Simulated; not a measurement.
# V_S in MgSc2S4 (Fd-3m): charge-transition levels and formation energies

Charge states of V_S in MgSc2S4 (Fd-3m), set against the band edges. Model: a cell of 56 host atoms with 1 S taken out.

Program: an electronic-structure code. Level of theory: place-levels on PBEsol runs: charge-transition levels and formation energies with image-charge correction and potential alignment at the atomic sites. Results are calculated unless marked as measured.

**1. Set-up**

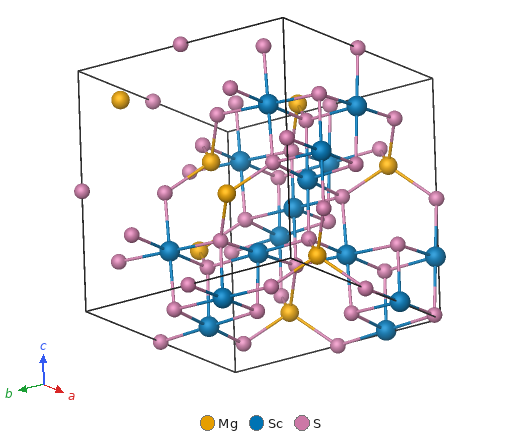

Start, viewed from a free direction; magnesium orange, scandium blue, sulfur pink. Bonds to atoms that aren't drawn are left out. Some periodic images of atoms are drawn too.

The cell holds 55 atoms: 8 Mg, 16 Sc and 31 S. Its edges and angles: a = 10.581 Å, b = 10.581 Å, c = 10.581 Å, α = 90.0°, β = 90.0°, γ = 90.0°. It derives from MgSc2S4 (space group Fd-3m). Nearest the centre at fractional (0.383, 0.617, 0.617): Mg6 at 2.44 Å, Sc12 at 2.56 Å, Sc13 at 2.56 Å, Sc18 at 2.56 Å, S54 at 3.50 Å, S39 at 3.50 Å, S40 at 3.50 Å, S47 at 3.74 Å.

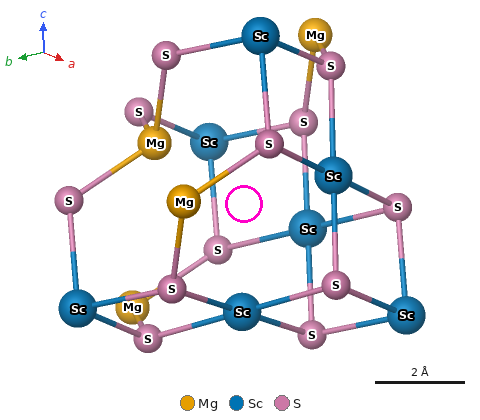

The atoms within 5 Å of the centre. A ring marks the centre wherever it is empty.

The host's dielectric constants go in as inputs: 6.61 for the electrons alone, 15.67 with the ions, from a response run on this crystal (DFPT, PBEsol) at that run's own cell.

The cell's shortest repeat is 10.6 Å.

**2. What was run first**

Levels follow from differences of total energies between charge states, each relaxed by itself.

Random displacements of about 0.05 Å break the site symmetry at the start, so that the relaxation can reach a distorted minimum if there is one. Forces are taken at one point at (¼, ¼, ¼). The cell holds 1 electron more than the neutral one, with a uniform background that keeps it neutral on the whole. The electron count is odd, so at least one spin is unpaired; this run locks the moment at 1 μB.

The sampling was tested on the host first: at the k-points planned (1x1x1 shifted 0.25 0.25 0.25) its energy lies 0.000 eV an atom from the dense-mesh value, under the bound of 0.02 eV set for this test; that bounds the host's error, not the defect's.

One of the inputs; charge, spin and start change from state to state.

Input file qm1_M1.relax/input.yaml:

```yaml
crystal:
  lattice:
    - [10.58071308, 0.0, 0.0]
    - [0.0, 10.58071308, 0.0]
    - [0.0, 0.0, 10.58071308]
  atoms:
    - { symbol: Mg, position: [0.0, 0.0, 0.0] }
    - { symbol: Mg, position: [0.0, 0.5, 0.5] }
    - { symbol: Mg, position: [0.5, 0.0, 0.5] }
    - { symbol: Mg, position: [0.5, 0.5, 0.0] }
[... 1 atom line left out ...]
    - { symbol: Mg, position: [0.25, 0.75, 0.75] }
[... 5 atom lines left out ...]
    - { symbol: Sc, position: [0.625, 0.625, 0.625] }
    - { symbol: Sc, position: [0.375, 0.375, 0.625] }
[... 4 atom lines left out ...]
    - { symbol: Sc, position: [0.375, 0.625, 0.375] }
[... 4 atom lines left out ...]
    - { symbol: Sc, position: [0.625, 0.375, 0.375] }
[... 4 atom lines left out ...]
    - { symbol: S, position: [0.36691722, 0.36691722, 0.86691722] }
    - { symbol: S, position: [0.36691722, 0.86691722, 0.36691722] }
[... 7 atom lines left out ...]
    - { symbol: S, position: [0.11691722, 0.61691722, 0.88308278] }
[... 1 atom line left out ...]
    - { symbol: S, position: [0.61691722, 0.61691722, 0.38308278] }
    - { symbol: S, position: [0.38308278, 0.38308278, 0.38308278] }
    - { symbol: S, position: [0.38308278, 0.88308278, 0.88308278] }
[... 2 atom lines left out ...]
    - { symbol: S, position: [0.13308278, 0.36691722, 0.63308278] }
[... 2 atom lines left out ...]
    - { symbol: S, position: [0.63308278, 0.86691722, 0.63308278] }
[... 1 atom line left out ...]
    - { symbol: S, position: [0.13308278, 0.63308278, 0.36691722] }
[... 1 atom line left out ...]
    - { symbol: S, position: [0.63308278, 0.63308278, 0.86691722] }
[... 1 atom line left out ...]
    - { symbol: S, position: [0.11691722, 0.88308278, 0.61691722] }
    - { symbol: S, position: [0.61691722, 0.38308278, 0.61691722] }
    - { symbol: S, position: [0.61691722, 0.88308278, 0.11691722] }
  host:
    repeats: [1, 1, 1]
    atoms:
      - { symbol: Mg, position: [0.0, 0.0, 0.0] }
      - { symbol: Mg, position: [0.0, 0.5, 0.5] }
      # ... 54 more atoms of the perfect host
total_charge: -1
basis:
  ecutwfc: 420
  xc_grid: 2
hamiltonian:
  xc: pbesol
kpoints:
  mp_grid: { grid: [1, 1, 1], shift: [0.25, 0.25, 0.25] }
magnetization:
  spin_polarized: true
  initial_magnetization: 1
  spin_locking: { lock_magnetization: hard }
scf:
  occupations: { method: fixed }
  max_iter: 60
output:
  forces: true
  charged_corrections:
    epsilon: 6.61
    static_epsilon: 15.67
    defect_position: [0.383083, 0.616917, 0.616917]
relax:
  f_tol: 0.02
  max_steps: 80
  random_displacement: { amplitude: 0.05, seed: 6359 }
checkpoint:
  write: "../qm1_M1.relax.run"
  compress: false
  write_wavefunctions: true
  write_every: 100000
```

Launch:

```sh
> dft run input.yaml --threads 4 --pin off --max-ram 7536MiB --backend cpu --events-out ev --progress --plain --runs-dir out
```

The relaxed structure is kept and the sampling changed to a 2×2×2 shifted mesh.

The run of this state that the levels use, under PBEsol:

Input file qm1_M1.point/input.yaml:

```yaml
crystal:
  checkpoint: "../qm1_M1.relax.run"
  host: checkpoint
total_charge: -1
basis:
  ecutwfc: 420
  xc_grid: 2
hamiltonian:
  xc: pbesol
kpoints:
  mp_grid: { grid: [2, 2, 2], shift: [0.5, 0.5, 0.5] }
magnetization:
  spin_polarized: true
  initial_magnetization: 1
  spin_locking: { lock_magnetization: hard }
scf:
  occupations: { method: fermi_dirac, width: 0.01 }
  max_iter: 60
output:
  forces: true
  eigenvalues: true
  charged_corrections:
    epsilon: 6.61
    static_epsilon: 15.67
    defect_position: [0.383083, 0.616917, 0.616917]
  eigenstates: { localisation: true }
  populations: true
  efg: {}
checkpoint:
  read: "../qm1_M1.relax.run"
  write: "../qm1_M1.point.run"
  compress: false
  write_wavefunctions: false
  write_every: 100000
```

Relaxations under PBEsol at one point at (¼, ¼, ¼); times on 4 threads of Arm Neoverse V2, shared host:

```tsv
charge	moment (μB)	occupations	outcome	steps	largest displacement against the far atoms (Å)	time
−1	1	fixed	converged	6	0.64	2.3 min
0	0	fixed	converged	7	0.63	76 s
+1	1	fixed	converged	4	0.22	1.7 min
+2	0	fixed	converged	14	1.65	2.5 min
0	2	fixed	converged	6	0.22	2.7 min
```

Single points under PBEsol at a 2×2×2 shifted mesh; times on 4 threads of Arm Neoverse V2, shared host:

```tsv
charge	moment (μB)	occupations	outcome	time
−1	1	fermi-dirac	converged	2.8 min
0	0	fermi-dirac	converged	80 s
+1	1	fermi-dirac	converged	2.4 min
+2	0	fermi-dirac	converged	68 s
0	2	fermi-dirac	converged	3.2 min
```

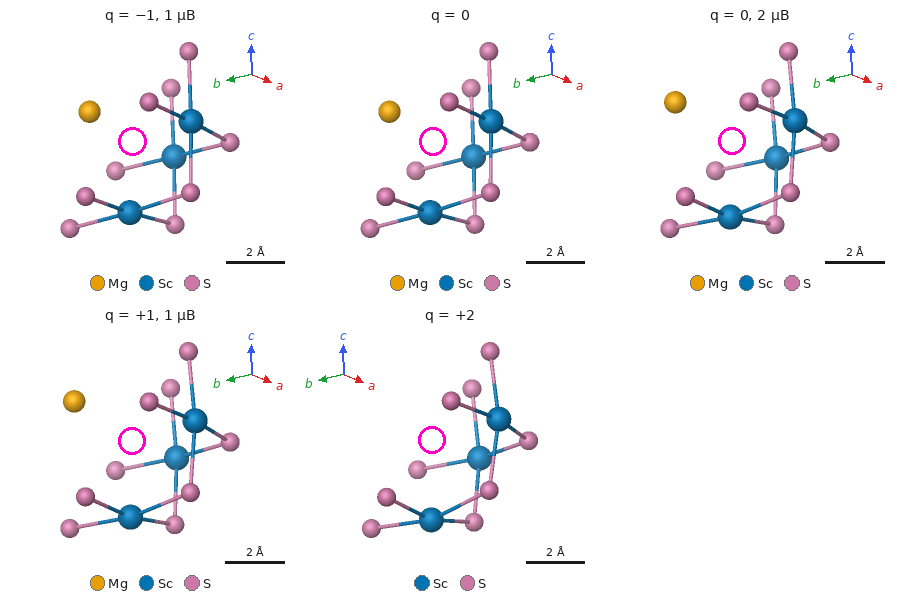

The structures near the centre after relaxation with PBEsol, by charge. A ring marks the centre wherever it is empty. Bonds to atoms that aren't drawn are left out.

Distances (Å) from the ideal centre to the nearest atoms after relaxation with PBEsol:

```tsv
charge	moment (μB)	1.	2.	3.	4.	5.	6.
−1	1	Mg 1.81	Sc 2.61	Sc 2.61	Sc 2.61	S 3.42	S 3.42
0	0	Mg 1.83	Sc 2.59	Sc 2.61	Sc 2.61	S 3.40	S 3.41
0	2	Mg 2.36	Sc 2.76	Sc 2.77	Sc 2.77	S 3.42	S 3.42
+1	1	Mg 2.41	Sc 2.75	Sc 2.77	Sc 2.77	S 3.42	S 3.42
+2	0	Sc 2.91	Sc 2.92	Sc 2.93	S 3.38	S 3.38	S 3.39
```

**3. Levels against the band edges, PBEsol**

A charged cell interacts with its images and the background, and its potential has another zero than the host's. place-levels removes the first by a point-charge model, screened by the static dielectric constant since the ions have relaxed around the charge, and the second by comparing potentials at atoms far from the defect.

The host is a run of the defect-free crystal in the same cutoffs, grids and k-points, so that basis and sampling errors cancel in part in the differences. Its band edges come from a run of the primitive cell that searches the zone for them. Chemical potentials are energies per atom of S (S12 rings, Pnnm, not the stable S8 form), run with the same functional and cutoff.

Input file levels.point.yaml:

```yaml
host:
  run: host.point.run
  levels_from: { run: edges.point.run }
states: [qm1_M1.point.run, q0.point.run, qp1_M1.point.run, qp2.point.run, q0_M2.point.run]
geometry_from:
  qm1_M1.point.run: qm1_M1.relax.run
  q0.point.run: q0.relax.run
  qp1_M1.point.run: qp1_M1.relax.run
  qp2.point.run: qp2.relax.run
  q0_M2.point.run: q0_M2.relax.run
  host.point.run: host.relax.run
chemical_potentials:
  S:
    energy: -884.879081
    dataset: "<sha256 of the dataset>"
epsilon: 6.61
static_epsilon: 15.67
vertical:
  - { from: qm1_M1.point.run, to: qm1_M1.point_neutral.run }
  - { from: qp1_M1.point.run, to: qp1_M1.point_neutral.run }
  - { from: qp2.point.run, to: qp2.point_neutral.run }
```

Launch:

```sh
> dft place-levels levels.point.yaml -- --threads 4 --pin off --max-ram 7536MiB
```

Numbers of over 12 decimals in the logs are rounded to 6 here.

What it wrote:

```text
[... repeated set-up lines and file paths are left out, and long positions are rounded to six places ...]
(+2/+1) 1.855 eV above the valence edge, in the conduction band; not on the lower envelope
(+1/0) 1.517 eV above the valence edge, in the conduction band; not on the lower envelope
(0/-1) 1.472 eV above the valence edge (+1.896 eV without the band-filling correction), in the conduction band; not on the lower envelope
(+2/-1) 1.615 eV above the valence edge (+1.756 eV without the band-filling correction), in the conduction band: charges between them are lowest nowhere
formation energy of charge +2: +0.775 eV with the Fermi level at the valence edge
formation energy of charge +1: +2.631 eV with the Fermi level at the valence edge
formation energy of charge 0: +4.148 eV with the Fermi level at the valence edge
formation energy of charge -1: +5.620 eV with the Fermi level at the valence edge
vertical -1 to 0: no energy, since no alignment is typed
  the change from vertical[0].from (qm1_M1.point.run) to vertical[0].to (qm1_M1.point_neutral.run): by its potential at epsilon 6.61 it is spread over the cell along a vector, with an rms radius of about 8.9 Å (5.1 5.1 5.1 Å across the planes of the cell's [...]
vertical +1 to 0: no energy, since no alignment is typed
  the change from vertical[1].from (qp1_M1.point.run) to vertical[1].to (qp1_M1.point_neutral.run): by its spins about the atoms it stands at 0.367 0.635 0.636, with an rms radius of about 4.0 Å (2.3 2.3 2.3 Å across the planes of the cell's vectors); [...]
vertical +2 to 0: no energy, since no alignment is typed
  the change from vertical[2].from (qp2.point.run) to vertical[2].to (qp2.point_neutral.run): by its potential at epsilon 6.61 it stands at 0.071 0.935 0.935, with an rms radius of about 6.7 Å (3.9 3.9 3.9 Å across the planes of the cell's vectors); [...]
  edges by pbesol of host.levels_from (edges.point.run), its mesh sampled to repeats of 37.41 Å (the valence edge +0.133 eV and the conduction edge -0.382 eV from those of the host's own run), gap 1.464 eV; the host is sampled to repeats of 29.93 Å
  the defect's cells are sampled to repeats of 29.93 Å, like sampling
  charge +2: -76623.3294 eV with its correction of +0.038 eV, at epsilon 15.67, aligned at sites: -0.2275 eV, mean over 29 atomic sites at or beyond 5.29 Å from the defect at [0.3831, 0.6169, 0.6169], with +0.001568 for the charge's moments and without [...]
  charge +1: -76615.5473 eV with its correction of -0.051 eV, at epsilon 15.67, aligned at sites: -0.1746 eV, mean over 29 atomic sites at or beyond 5.29 Å from the defect at [0.3831, 0.6169, 0.6169], with +0.000000 for the charge's moments and without [...]
  charge 0: +0.027 eV for its dipole among its images, +0.000 omitted
  charge -1: -76600.2812 eV with its correction of +0.237 eV, at epsilon 15.67, aligned at sites: -0.0887 eV, mean over 29 atomic sites at or beyond 5.29 Å from the defect at [0.3831, 0.6169, 0.6169], with -0.001071 for the charge's moments and without [...]
  charge 0: states[4] (q0_M2.point.run) stands 0.226 eV higher, with a moment of 2.00 μB against 0.00
  of states[3] (qp2.point.run): it parts from the run at its places by a charge that spreads by about 3.9 Å along one vector (1.8 Å or more is wide), by its potential at epsilon 6.61, taken for that of held ions (one typed too small widens it), where the cell [...]
  of states[2] (qp1_M1.point.run): it parts from the run at its places by a charge that spreads by about 2.3 Å along one vector (1.8 Å or more is wide), by the spins about the atoms, where the cell does not tell a trapped carrier from a band state. [...]
  of states[0] (qm1_M1.point.run): it parts from the run at its places by a charge that spreads by about 5.1 Å along one vector (1.8 Å or more is wide), by its potential at epsilon 6.61, taken for that of held ions (one typed too small widens it), where the [...]
  of states[4] (q0_M2.point.run): its displacements don't fall off away from the defect: farther atoms stand 0.01 Å off the host's places. [...]
  of vertical[0].from (qm1_M1.point.run): it parts from the run at its places by a charge that spreads by about 5.1 Å along one vector (1.8 Å or more is wide), by its potential at epsilon 6.61, taken for that of held ions (one typed too small widens it), [...]
  of vertical[1].from (qp1_M1.point.run): it parts from the run at its places by a charge that spreads by about 2.3 Å along one vector (1.8 Å or more is wide), by the spins about the atoms, where the cell does not tell a trapped carrier from a band state. [...]
  of vertical[2].from (qp2.point.run): it parts from the run at its places by a charge that spreads by about 3.9 Å along one vector (1.8 Å or more is wide), by its potential at epsilon 6.61, taken for that of held ions (one typed too small widens it), where [...]
  vertical[2].to (qp2.point_neutral.run): levels filled in part (TS 0.014 eV): its energy is of no whole electron's
```

The job ended after 0.42 s (4 threads of Arm Neoverse V2, shared host).

Levels between the charges placed, in eV above the valence top:

```tsv
	gap (eV)	(+2/+1)	(+1/0)	(0/−1)
PBEsol	1.46	1.86	1.52	1.47
```

Corrections by state:

```tsv
charge	moment (μB)	image terms and alignment (eV)	band filling (eV)	ε used	over the lowest of its charge, as the program ranks them, band filling apart (eV)
+2	0.0	0.038	-	15.67	0.000
+1	1.0	-0.051	-	15.67	0.000
0	0.0	0.027	-	-	0.000
−1	1.0	0.237	-0.424	15.67	0.000
0	2.0	0.000	-	-	0.226
```

The charged structures listed were also run neutral, and place-levels reads from each pair, by the potential or the spins, how wide the charge is by which they differ; that can be the carrier of either run.

```tsv
charge	rms radius (Å)	spread where it is widest against the cell (Å)	wide from (Å)	reading
+2	6.7	3.91	1.83	wide
+1	4.0	2.29	1.83	wide
−1	8.9	5.11	1.83	wide
```

The neutral runs of these pairs need not share the spin of the lowest neutral state, and very wide values only mean spread over the cell.

From the program's caveats on the states, each cut to its opening words:

- charge +2: it parts from the run at its places by a charge that spreads by about 3.9 Å along one vector (1.8 Å or more is wide), by its potential at epsilon 6.61, taken [...]
- charge +2: the far atoms show a dipole or second moment of the defect's charge, for which the correction takes or leaves out 0.053 eV: further moments aren't read, and [...]
- charge +1 (1 μB): it parts from the run at its places by a charge that spreads by about 2.3 Å along one vector (1.8 Å or more is wide), by the spins about the atoms, where the [...]
- charge −1 (1 μB): it parts from the run at its places by a charge that spreads by about 5.1 Å along one vector (1.8 Å or more is wide), by its potential at epsilon 6.61, taken [...]
- charge −1 (1 μB): a band-filling correction moves a carrier to the host's band edge, which changes its energy by -0.424 eV
- charge 0 (2 μB): its displacements don't fall off away from the defect: farther atoms stand 0.01 Å off the host's places

Chemical potentials of the elements' reference phases, run alike. Formation energy by charge state (elemental references; gap 1.46 eV):

```tsv
charge	at valence top (eV)	at conduction bottom (eV)	correction included (eV)
+2	0.78	3.70	0.04
+1	2.63	4.09	-0.05
0	4.15	4.15	0.03
−1	5.62	4.16	-0.19
```

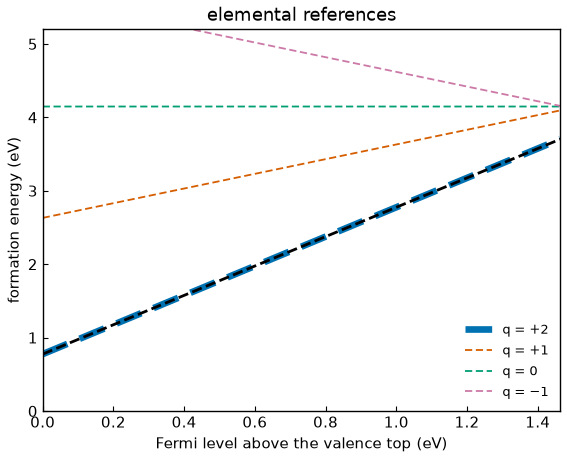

Formation energy against Fermi level; the thick line follows the lowest charge state.

**4. Effect of the sampling**

The relaxations' own energies give the levels at their sampling, for comparison.

Input file levels.relax_mesh.yaml:

```yaml
host:
  run: host.relax.run
  levels_from: { run: edges.relax.run }
states: [qm1_M1.relax.run, q0.relax.run, qp1_M1.relax.run, qp2.relax.run, q0_M2.relax.run]
chemical_potentials:
  S:
    energy: -884.879081
    dataset: "<sha256 of the dataset>"
```

Launch:

```sh
> dft place-levels levels.relax_mesh.yaml -- --threads 4 --pin off --max-ram 7536MiB
```

What it wrote:

```text
(+2/+1) 1.852 eV above the valence edge, in the conduction band; not on the lower envelope
(+1/0) 1.515 eV above the valence edge, in the conduction band; not on the lower envelope
[...]
formation energy of charge +2: +0.778 eV with the Fermi level at the valence edge
formation energy of charge +1: +2.630 eV with the Fermi level at the valence edge
formation energy of charge 0: +4.144 eV with the Fermi level at the valence edge
formation energy of charge -1: +5.618 eV with the Fermi level at the valence edge
  edges by pbesol of host.levels_from (edges.relax.run), its mesh sampled to repeats of 37.41 Å (the valence edge +0.132 eV and the conduction edge -0.382 eV from those of the host's own run), gap 1.464 eV; the host is sampled to repeats of 14.96 Å
[... the lines on each state left out ...]
```

It took 0.15 s on 4 threads.

Levels between neighbouring charges, in eV above the valence top:

```tsv
	gap (eV)	(+2/+1)	(+1/0)	(0/−1)
one point at (¼, ¼, ¼)	1.46	1.85	1.51	1.47
a 2×2×2 shifted mesh	1.46	1.86	1.52	1.47
```

Going from one point at (¼, ¼, ¼) to a 2×2×2 shifted mesh moves the levels that carry no band-filling term by up to 0.00 eV and formation energies against the elements by up to 0.00 eV; band-filling terms, which differ between samplings, are in these energies.

**5. What came out**

```
gap of the host                                                             : 1.46 eV (PBEsol)
level (plus 2/plus 1)                                                       : 1.86 eV above the valence top, past the conduction bottom, not a change between lowest states
level (plus 1/0)                                                            : 1.52 eV above the valence top, past the conduction bottom, not a change between lowest states
level (0/minus 1)                                                           : 1.47 eV above the valence top, past the conduction bottom, not a change between lowest states (1.90 eV above the valence top without the band-filling term)
lowest of the charges placed, just above the valence top (0.02 eV)          : +2
lowest of the charges placed, just below the conduction bottom (0.02 eV)    : +2
lowest formation energy at mid-gap of the charges run, elemental references : 2.24 eV
```

In words: Of the charges placed (−1, 0, +1 and +2), +2 is the lowest from 0.02 eV above the valence top to 0.02 eV below the conduction bottom, a gap of 1.46 eV. Charges above +2 were not placed, so these runs say nothing of levels that involve them. States placed: +2 at 0 μB; +1 at 1 μB; 0 at 0 μB and 2 μB; −1 at 1 μB. Other spin states or structures, where not listed, weren't placed. The program finds carriers beyond a band edge of the host and adds a band-filling term at charge −1 (-0.42 eV); steps to such a charge show no bound level, and a defect level inside a band would be read the same way. Going from one point at (¼, ¼, ¼) to a 2×2×2 shifted mesh moves the levels that carry no band-filling term by up to 0.00 eV and formation energies against the elements by up to 0.00 eV; band-filling terms, which differ between samplings, are in these energies. Limits: PBEsol makes the gap too small and tends to spread out bound carriers.

[Logs are printed without paths, hosts, clocks, repeated set-up lines and the standing remarks that a program may print on its own settings, such as how far it seeks lower states.]

[Hosts, paths, dates, database ids (printed as entryN), source tags and the programs' standing remarks are cut or masked in the printed files.]

[Where a table of states has a column of steps, it counts the stored structures, which are thinned; the runs took as many ionic steps or more.]

[A defect's name tells the site on which it was built; relaxed atoms can leave that site.]

[For some hosts the program warned that the k-mesh of the response run may be too coarse for force constants and the static dielectric constant; such warnings are not shown here.]
